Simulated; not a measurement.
# Single-point calculation of Si2H6O

The run: single-point calculation of Si2H6O. Method and program: RKS B3LYP-D4/def2-TZVPP.

The geometry comes from this level: PBE0-D4/def2-TZVP.

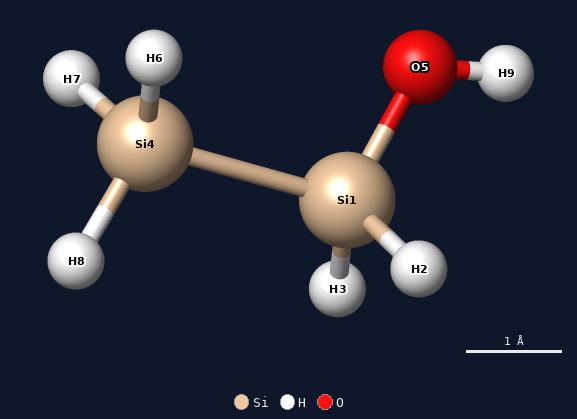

The input geometry (ball-and-stick view, seen at a tilt; atoms are numbered from 1 in the order of the input).

## Input
```yaml
crystal:
  periodic: [false, false, false]
  atoms:
    - {symbol: Si, position_ang: [-0.594914, -0.131108, -1.228321]}
    - {symbol: H, position_ang: [-1.099186, 0.525974, -2.470197]}
    - {symbol: H, position_ang: [-0.545512, -1.595928, -1.511114]}
    - {symbol: Si, position_ang: [1.534000, 0.669225, -0.687325]}
    - {symbol: O, position_ang: [-1.576497, 0.196606, 0.061726]}
    - {symbol: H, position_ang: [1.501975, 2.135712, -0.442377]}
    - {symbol: H, position_ang: [2.063760, -0.012060, 0.523831]}
    - {symbol: H, position_ang: [2.452463, 0.396536, -1.827302]}
    - {symbol: H, position_ang: [-2.497075, -0.061269, -0.003310]}
basis:
  gaussian: {orbitals: def2-TZVPP}
hamiltonian: {xc: {name: B3LYP}, dispersion: d4}
```

Machine: 8 threads of Arm Neoverse V2, 23 GiB of memory available, shared host.

Command:
```bash
dft run in.yaml --threads 8 --pin off --events-out ev --progress --plain --max-ram 19148MiB
```

## Output
```
Functional definition: B3LYP
  name "B3LYP"
  cite "Stephens, Devlin, Chabalowski & Frisch, J. Phys. Chem. 98, 11623 (1994) doi:10.1021/j100096a001"
  cite "Becke, Phys. Rev. A 38, 3098 (1988) doi:10.1103/PhysRevA.38.3098"
  cite "Lee, Yang & Parr, Phys. Rev. B 37, 785 (1988) doi:10.1103/PhysRevB.37.785"
  cite "Vosko, Wilk & Nusair, Can. J. Phys. 58, 1200 (1980) doi:10.1139/p80-159"
  parameter a0 = 0.2
  parameter ax = 0.72
  parameter ac = 0.81
  exchange = (1 - a0 - ax)*slater_x + ax*b88_x + a0*exact_x
  correlation = (1 - ac)*vwn_rpa_c + ac*lyp_c
1087 factors; their error is unknown
mean field evaluation 1: about -17898.6666 eV, gradient 5.6e1 eV
mean field evaluation 2: about -17886.1451 eV, gradient 9.9e1 eV
mean field evaluation 4: about -17903.7234 eV, gradient 1.9e0 eV
mean field evaluation 8: about -17903.7553 eV, gradient 3.6e-2 eV
mean field -17903.75525918 eV, -657.9508701737 hartree, gradient 8.3e-5 eV, S^2 0.000000; 0 other end points of the search recorded, 0 dependent functions left out
reference -17903.75552936 eV, -657.9508801028 hartree; 21, 21 occupied and 178, 178 virtual orbitals, 1087 factors
Total energy: -17904.01494137 eV, -657.9604133180 hartree
```

## Results in brief

| quantity | value |
| --- | --- |
| outcome | converged |
| total energy | −17904.0149 eV |
| mean-field energy | −17903.7555 eV |
| dispersion energy | −0.2594 eV |
| SCF solution under orbital rotations | stable |
| wall time | 0.8 s (CPU time 5 s) |
| peak memory | 0.6 GiB |
